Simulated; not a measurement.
Geometry relaxation, with input and output: LaNi4B (part 1 of 2)

LaNi4B (P6/mmm, 12 atoms in the cell), computed with DFT r2SCAN, scalar-relativistic, plane waves, PAW, no spin polarisation.

The structure derives from an entry of the Crystallography Open Database. Figures and captions count atoms from 1; the log counts them from 0 in places.

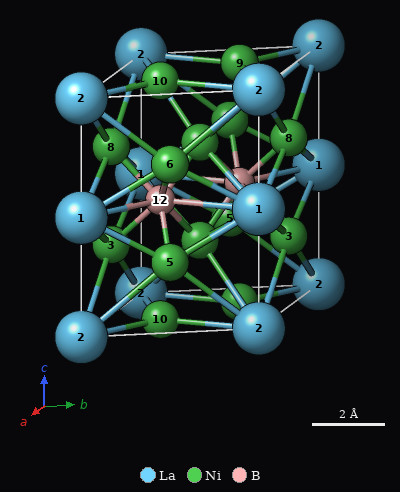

**Figure 1.** The structure as given in the input (ball-and-stick view of the cell of the calculation, seen slightly off an axis; atoms are numbered from 1 in the order of the input). An atom can appear more than once, as a periodic image.

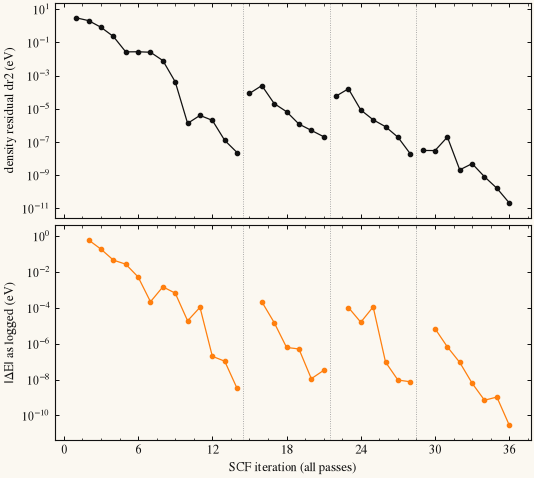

**Figure 2.** Convergence of the self-consistent field: density residual dr2 and size of the energy change against the SCF iteration. The dotted lines part the SCF passes of the relaxation: geometry steps, rejected trials and re-solves on a re-selected basis. The passes take 14, 7, 7 and 8 iterations.

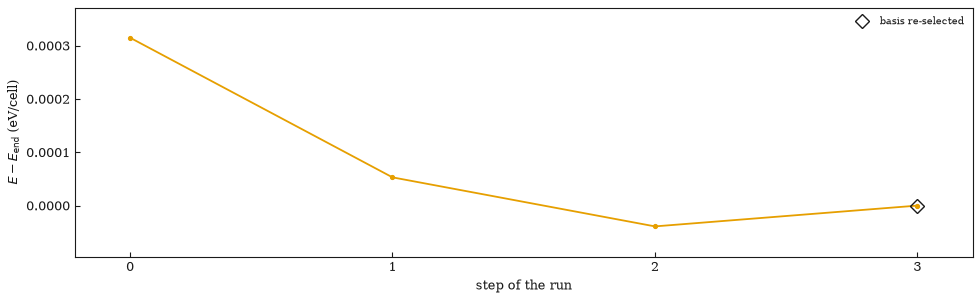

**Figure 3.** Progress of the relaxation, step by step (the first geometry is step 0 here and step 1 in the log). The atoms keep their places relative to the cell (all moves are under 0.005 Å). Cell: a = b 5.072 → 5.075 Å (+0.1 %), c 6.940 → 6.929 Å (−0.2 %). Volume −0.1 %. The space group stays P6/mmm (No. 191). After 2 geometry steps the energy has fallen by 0.4 meV per cell of the calculation. The largest force component goes from 0.0081 to 0.0015 eV/Å. The pressure goes from −0.06 to 0.01 GPa. A last SCF at the same geometry on a re-selected plane-wave basis shifts the energy by +0.0 meV per cell of the calculation. (Atoms are counted from 1 in the order of the input.)

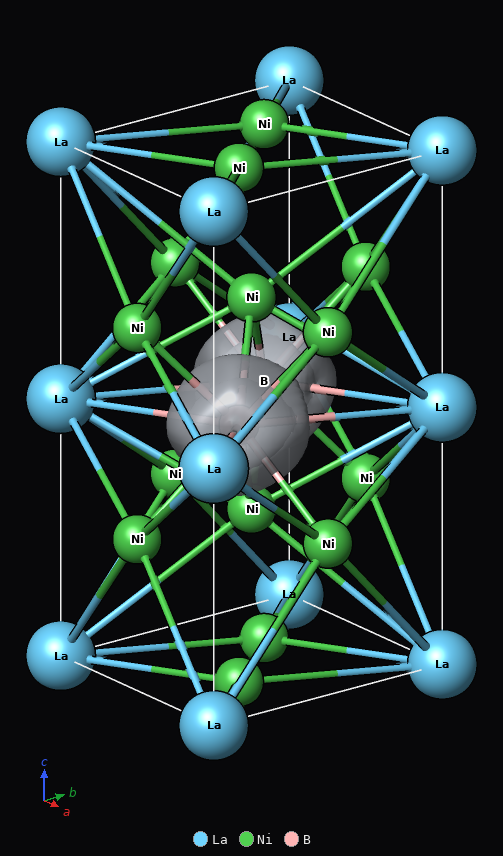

**Figure 4.** Isosurface of the ELF at 0.6 (grey), seen slightly off an axis. Only the valence region is drawn (cores and ρ < 0.01 e/Å³ removed). Sticks mark near contacts. The outline is the cell set on symmetry axes. Values along the shortest contacts: Ni–B (2.04 Å): the ELF is about 0.35 at the midpoint. La–Ni (2.91 Å): the ELF is about 0.15 at the midpoint; no localised pair between them. The fields are those of the smooth PAW valence density.

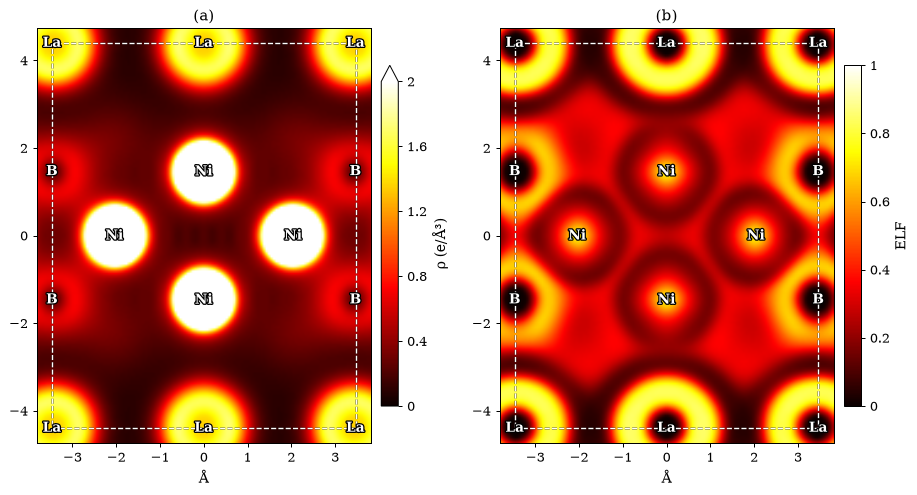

**Figure 5.** (a) valence electron density; (b) ELF on the (110) plane of the conventional cell. The section cuts through La, Ni and B sites. Ni–B (2.04 Å): the density is about 0.6 e/Å³ at the midpoint; the ELF is about 0.35 at the midpoint. La–Ni (2.93 Å): ρ is about 0.21 e/Å³ halfway; the ELF is about 0.15 at the midpoint; no localised pair between them. La–B (2.93 Å): ρ is about 0.2 e/Å³ halfway; the ELF peaks at about 0.60 in the valence shell of B, 0.8 Å from its nucleus, and drops to about 0.10 between the two atoms (a polar contact without a shared pair, in a metal). Away from the nuclei the density in this plane falls to 0.09 e/Å³ at its lowest. The strong features right at La and Ni lie inside the PAW spheres (semicore, d or f shells) and say nothing about bonding.

These pictures come from the run below.

Input:
```yaml
crystal:
  lattice:
    - [5.071796418, 0.0, 0.0]
    - [-2.535898209, 4.3923045408, 0.0]
    - [0.0, 0.0, 6.9399959322]
  atoms:
    - { symbol: La, position: [0.0, 0.0, 0.5] }
    - { symbol: La, position: [0.0, 0.0, 0.0] }
    - { symbol: Ni, position: [0.5, 0.0, 0.2945672874] }
    - { symbol: Ni, position: [0.5, 0.5, 0.2945672874] }
    - { symbol: Ni, position: [0.0, 0.5, 0.2945672874] }
    - { symbol: Ni, position: [0.0, 0.5, 0.7054327126] }
    - { symbol: Ni, position: [0.5, 0.5, 0.7054327126] }
    - { symbol: Ni, position: [0.5, 0.0, 0.7054327126] }
    - { symbol: Ni, position: [0.3333333333, 0.6666666667, 0.0] }
    - { symbol: Ni, position: [0.6666666667, 0.3333333333, 0.0] }
    - { symbol: B, position: [0.3333333333, 0.6666666667, 0.5] }
    - { symbol: B, position: [0.6666666667, 0.3333333333, 0.5] }
basis:
  ecutwfc: 500
kpoints:
  mp_grid: { grid: [9, 9, 6] }
hamiltonian:
  xc: r2scan
scf:
  occupations: { method: gaussian, width: 0.05 }
output:
  forces: true
  stress: true
  eigenvalues: true
  write_density: true
  write_potential: true
  elf: true
  volumetric_format: npy
relax:
  adjacent_minimum: "off"
  f_tol: 0.005
  max_steps: 80
  cell: { stress_tol: 0.05 }
```

Launch command:
```bash
dft run input.yaml --threads 8 --pin off --max-ram 14336MiB --backend cpu --events-out ev --progress --plain --runs-dir out
```

Output:
```
Engine: dft, aarch64-unknown-linux-gnu
Pseudopotentials: kind: paw
Pseudopotential: La, paw, valence charge 11, recommended cutoff 500 eV (meta_gga), La.paw
Pseudopotential: Ni, paw, valence charge 18, recommended cutoff 500 eV (meta_gga), Ni.paw
Pseudopotential: B, paw, valence charge 3, recommended cutoff 500 eV (meta_gga), B.paw
Functional definition: r2SCAN
  parameter k0 = 0.174
  parameter k1 = 0.065
  parameter a1 = 4.9479
  exchange = r2scan_x(k0 = k0, k1 = k1, a1 = a1)
  correlation = r2scan_c
Crystal: 12 atoms, lattice volume = 154.601 Å³
Basis set: ecut = 500 eV, 3937 PW (Γ), exchange–correlation on 160×160×216 points (64 copies of the dense FFT grid, shifted against one another)
Bands: 104, of which v1, the nominal top of the filled ones, is band 86 counted from 1 (85 counted from 0)
Symmetry: 24 space group operations
Space group: P6/mmm (ITA 191), of the structure as read, at distance tolerance 5.4e-5 Å
k-points: 48 of 486
Non-local potential: La, projectors of the file, l = 0: 3, l = 1: 2, l = 2: 2, l = 3: 3
Non-local potential: Ni, projectors of the file, l = 0: 3, l = 1: 2, l = 2: 3, l = 3: 1
Non-local potential: B, projectors of the file, l = 0: 2, l = 1: 2, l = 2: 1
PAW form: soft (Blöchl's): semilocal exchange-correlation on the pseudo side does not see the compensation charge
PAW frozen core: La, regenerated for the run's functional (the file was generated under x = pbe(κ = 0.804, μ = 0.2195149727645171), c = pbe(β = 0.06672455060314922))
PAW frozen core: Ni, regenerated for the run's functional (the file was generated under x = pbe(κ = 0.804, μ = 0.2195149727645171), c = pbe(β = 0.06672455060314922))
PAW frozen core: B, regenerated for the run's functional (the file was generated under x = pbe(κ = 0.804, μ = 0.2195149727645171), c = pbe(β = 0.06672455060314922))
PAW one-centre angular grid: La, 974 points (default); XC on 160 Gauss nodes
PAW one-centre angular grid: Ni, 590 points (default); XC on 160 Gauss nodes
PAW one-centre angular grid: B, 302 points (default); XC on 160 Gauss nodes
Initial density: superposition of atomic densities (neutral atoms: chi_scale 0, normalization atom), corrected by the library's trained network
Initial wavefunctions: pseudopotential atomic-orbital guess
Functional: x = r2scan, c = r2scan; τ floored in thin density (d = 2e-4 eV/Å³)
SCF iter   1: F=—  HF=-59608.985762 eV  |F-HF|=—  |Δ(HF+E_count)|=         —  Δρ=4.51e-2  dr2=3.01e0  dr2_τ=4.99e-1  ethr=1.77e-3  ⟨swp⟩=4.9  Hψ=19324  notcnv=0  defer=79
preconditioner: auto → Kerker (q_TF=auto, 2.777 Å⁻¹)  [metal: Δε(μ)=0.028 eV  Ē_g=7.007 eV  σ=0.050 eV  W_gap=0.31  n_scr=54 (ndim 8)  ℏωp=30.5 eV  f_vac=0.000  D(μ)=4.31/eV (n_scr^D=22)]
SCF iter   2: F=—  HF=-59609.591247 eV  |F-HF|=—  |Δ(HF+E_count)|=   6.05e-1  Δρ=4.61e-2  dr2=2.04e0  dr2_τ=2.90e-2  ethr=1.75e-3  ⟨swp⟩=3.0  Hψ=8570  notcnv=0  defer=482
SCF iter   3: F=—  HF=-59609.405254 eV  |F-HF|=—  |Δ(HF+E_count)|=   1.86e-1  Δρ=2.17e-2  dr2=8.08e-1  dr2_τ=2.01e-3  ethr=1.18e-3  ⟨swp⟩=3.0  Hψ=7046  notcnv=0  defer=481
SCF iter   4: F=—  HF=-59609.359535 eV  |F-HF|=—  |Δ(HF+E_count)|=   4.57e-2  Δρ=1.03e-2  dr2=2.27e-1  dr2_τ=5.65e-4  ethr=4.70e-4  ⟨swp⟩=2.0  Hψ=6121  notcnv=0  defer=481
SCF iter   5: F=—  HF=-59609.332483 eV  |F-HF|=—  |Δ(HF+E_count)|=   2.71e-2  Δρ=5.71e-3  dr2=2.68e-2  dr2_τ=3.52e-4  ethr=1.32e-4  ⟨swp⟩=2.9  Hψ=6965  notcnv=0  defer=481
SCF iter   6: F=—  HF=-59609.337732 eV  |F-HF|=—  |Δ(HF+E_count)|=   5.25e-3  Δρ=3.43e-3  dr2=2.72e-2  dr2_τ=1.19e-4  ethr=1.56e-5  ⟨swp⟩=2.0  Hψ=8626  notcnv=0  defer=481
SCF iter   7: F=—  HF=-59609.337513 eV  |F-HF|=—  |Δ(HF+E_count)|=   2.18e-4  Δρ=3.92e-3  dr2=2.54e-2  dr2_τ=8.55e-5  ethr=1.56e-5  ⟨swp⟩=1.0  Hψ=4511  notcnv=0  defer=481
SCF iter   8: F=—  HF=-59609.336029 eV  |F-HF|=—  |Δ(HF+E_count)|=   1.48e-3  Δρ=2.35e-3  dr2=8.02e-3  dr2_τ=3.36e-5  ethr=1.48e-5  ⟨swp⟩=1.2  Hψ=4522  notcnv=0  defer=481
SCF iter   9: F=—  HF=-59609.335371 eV  |F-HF|=—  |Δ(HF+E_count)|=   6.59e-4  Δρ=5.36e-4  dr2=4.18e-4  dr2_τ=2.10e-6  ethr=4.66e-6  ⟨swp⟩=1.5  Hψ=4884  notcnv=0  defer=481
SCF iter  10: F=—  HF=-59609.335352 eV  |F-HF|=—  |Δ(HF+E_count)|=   1.89e-5  Δρ=2.57e-5  dr2=1.32e-6  dr2_τ=3.31e-8  ethr=2.43e-7  ⟨swp⟩=2.0  Hψ=6848  notcnv=0  defer=481
SCF iter  11: F=—  HF=-59609.335458 eV  |F-HF|=—  |Δ(HF+E_count)|=   1.07e-4  Δρ=5.64e-5  dr2=3.99e-6  dr2_τ=1.50e-8  ethr=7.68e-10  ⟨swp⟩=2.1  Hψ=9055  notcnv=0  defer=481
SCF iter  12: F=—  HF=-59609.335458 eV  |F-HF|=—  |Δ(HF+E_count)|=   1.98e-7  Δρ=3.90e-5  dr2=2.01e-6  dr2_τ=7.20e-9  ethr=7.68e-10  ⟨swp⟩=2.0  Hψ=7520  notcnv=0  defer=481
SCF iter  13: F=—  HF=-59609.335458 eV  |F-HF|=—  |Δ(HF+E_count)|=   1.06e-7  Δρ=1.01e-5  dr2=1.25e-7  dr2_τ=1.02e-9  ethr=7.68e-10  ⟨swp⟩=2.0  Hψ=5005  notcnv=0  defer=481
SCF iter  14: F=-59609.335458 eV  HF=-59609.335458 eV  |F-HF|=2.26e-8  |Δ(HF+E_count)|=   3.23e-9  Δρ=4.02e-6  dr2=2.31e-8  dr2_τ=1.13e-10  ethr=5.81e-11  ⟨swp⟩=14.0  Hψ=36152  notcnv=0
SCF 1 converged in 14 iterations: F = -59609.335458 eV  dr2 = 2.31e-8
  greatest PAW one-centre occupation: 1.001 electrons in one spin orbital (limit 2), on the Ni atom at site 9 (counted from 0), in its partial waves of l = 1
relax step   1: F+E_penalty+E_count = -59609.33545792 eV  Δ(F+E_penalty+E_count) = +0.000e0 eV  max|allowed force component| = 8.087e-3 eV/Å  Δτ_max = 0.0000 Å  P = -0.060 GPa  Ω = 154.601 Å³  (14 SCF iters, dr2 threshold 1.00e-7 eV, accepted)
Crystal: 12 atoms, lattice volume = 154.579 Å³
Initial density: handed on by an earlier stage of this run
Initial wavefunctions: those handed on with the density
iter 1 solved again at ethr=4.97e-8 eV; its pass at ethr=3.10e-3 eV (dr2=8.55e-5 eV) is discarded
SCF iter   1: F=—  HF=-59609.335519 eV  |F-HF|=—  |Δ(HF+E_count)|=         —  Δρ=2.40e-4  dr2=8.38e-5  dr2_τ=1.79e-4  ethr=4.97e-8  ⟨swp⟩=2.7  Hψ=20122  notcnv=0
preconditioner: auto → Kerker (q_TF=auto, 2.777 Å⁻¹)  [metal: Δε(μ)=0.032 eV  Ē_g=6.624 eV  σ=0.050 eV  W_gap=0.34  n_scr=54 (ndim 8)  ℏωp=30.5 eV  f_vac=0.000  D(μ)=4.92/eV (n_scr^D=34)]
SCF iter   2: F=—  HF=-59609.335736 eV  |F-HF|=—  |Δ(HF+E_count)|=   2.18e-4  Δρ=4.52e-4  dr2=2.50e-4  dr2_τ=1.30e-6  ethr=4.87e-8  ⟨swp⟩=2.1  Hψ=9162  notcnv=0  recentre
SCF iter   3: F=—  HF=-59609.335721 eV  |F-HF|=—  |Δ(HF+E_count)|=   1.50e-5  Δρ=1.18e-4  dr2=2.06e-5  dr2_τ=1.66e-7  ethr=4.87e-8  ⟨swp⟩=2.0  Hψ=6578  notcnv=0
SCF iter   4: F=—  HF=-59609.335721 eV  |F-HF|=—  |Δ(HF+E_count)|=   6.21e-7  Δρ=6.21e-5  dr2=6.67e-6  dr2_τ=6.86e-8  ethr=1.20e-8  ⟨swp⟩=1.8  Hψ=5870  notcnv=0
SCF iter   5: F=—  HF=-59609.335720 eV  |F-HF|=—  |Δ(HF+E_count)|=   5.08e-7  Δρ=2.11e-5  dr2=1.20e-6  dr2_τ=3.69e-8  ethr=3.88e-9  ⟨swp⟩=2.1  Hψ=5795  notcnv=0
SCF iter   6: F=—  HF=-59609.335720 eV  |F-HF|=—  |Δ(HF+E_count)|=   1.12e-8  Δρ=2.13e-5  dr2=5.00e-7  dr2_τ=6.90e-9  ethr=7.00e-10  ⟨swp⟩=2.1  Hψ=7461  notcnv=0
SCF iter   7: F=-59609.335720 eV  HF=-59609.335720 eV  |F-HF|=1.68e-7  |Δ(HF+E_count)|=   3.27e-8  Δρ=1.27e-5  dr2=2.08e-7  dr2_τ=1.06e-9  ethr=1.38e-10  ⟨swp⟩=13.7  Hψ=44623  notcnv=0
SCF 2 converged in 7 iterations: F = -59609.335720 eV  dr2 = 2.08e-7
relax step   2: F+E_penalty+E_count = -59609.33571993 eV  Δ(F+E_penalty+E_count) = -2.620e-4 eV  max|allowed force component| = 1.359e-3 eV/Å  Δτ_max = 0.0005 Å  P = -0.047 GPa  Ω = 154.579 Å³  energy of the carried Pulay correction = +1.983e-5 eV  (7 SCF iters, dr2 threshold 2.38e-7 eV, accepted)
Crystal: 12 atoms, lattice volume = 154.523 Å³
iter 1 solved again at ethr=3.53e-8 eV; its pass at ethr=3.10e-3 eV (dr2=6.08e-5 eV) is discarded
SCF iter   1: F=—  HF=-59609.335611 eV  |F-HF|=—  |Δ(HF+E_count)|=         —  Δρ=2.17e-4  dr2=5.80e-5  dr2_τ=6.75e-5  ethr=3.53e-8  ⟨swp⟩=2.0  Hψ=18911  notcnv=0
preconditioner: auto → Kerker (q_TF=auto, 2.777 Å⁻¹)  [metal: Δε(μ)=0.031 eV  Ē_g=6.625 eV  σ=0.050 eV  W_gap=0.33  n_scr=54 (ndim 8)  ℏωp=30.5 eV  f_vac=0.000  D(μ)=4.92/eV (n_scr^D=34)]
SCF iter   2: F=—  HF=-59609.335715 eV  |F-HF|=—  |Δ(HF+E_count)|=   1.04e-4  Δρ=3.77e-4  dr2=1.60e-4  dr2_τ=9.22e-7  ethr=3.37e-8  ⟨swp⟩=2.1  Hψ=8898  notcnv=0  recentre
SCF iter   3: F=—  HF=-59609.335699 eV  |F-HF|=—  |Δ(HF+E_count)|=   1.58e-5  Δρ=7.82e-5  dr2=8.47e-6  dr2_τ=5.93e-8  ethr=3.37e-8  ⟨swp⟩=2.0  Hψ=6671  notcnv=0
SCF iter   4: F=—  HF=-59609.335812 eV  |F-HF|=—  |Δ(HF+E_count)|=   1.13e-4  Δρ=4.01e-5  dr2=2.17e-6  dr2_τ=2.39e-8  ethr=4.93e-9  ⟨swp⟩=2.4  Hψ=6839  notcnv=0
SCF iter   5: F=—  HF=-59609.335812 eV  |F-HF|=—  |Δ(HF+E_count)|=   9.47e-8  Δρ=1.82e-5  dr2=8.34e-7  dr2_τ=1.21e-8  ethr=1.26e-9  ⟨swp⟩=1.5  Hψ=5339  notcnv=0
SCF iter   6: F=—  HF=-59609.335812 eV  |F-HF|=—  |Δ(HF+E_count)|=   9.44e-9  Δρ=1.14e-5  dr2=1.95e-7  dr2_τ=1.98e-9  ethr=4.85e-10  ⟨swp⟩=2.1  Hψ=7312  notcnv=0
SCF iter   7: F=-59609.335812 eV  HF=-59609.335812 eV  |F-HF|=4.32e-9  |Δ(HF+E_count)|=   7.56e-9  Δρ=3.58e-6  dr2=1.95e-8  dr2_τ=2.49e-10  ethr=2.90e-11  ⟨swp⟩=11.1  Hψ=42658  notcnv=0
SCF 3 converged in 7 iterations: F = -59609.335812 eV  dr2 = 1.95e-8
relax step   3: F+E_penalty+E_count = -59609.33581174 eV  Δ(F+E_penalty+E_count) = -9.181e-5 eV  max|allowed force component| = 1.541e-3 eV/Å  Δτ_max = 0.0003 Å  P = +0.005 GPa  Ω = 154.523 Å³  energy of the carried Pulay correction = +6.803e-5 eV  (7 SCF iters, dr2 threshold 4.99e-8 eV, accepted)
Initial wavefunctions: pseudopotential atomic-orbital guess (no wavefunctions were taken with the density)
iter 1 solved again at ethr=4.27e-9 eV; its pass at ethr=3.10e-3 eV (dr2=7.34e-6 eV) is discarded
```

Time and hardware: the r2SCAN cell relaxation behind this (12 atoms in its input) took 79 s on 8 threads of Arm Neoverse V1, with a peak memory of 2 GiB. The host was shared, and the program was a development build.
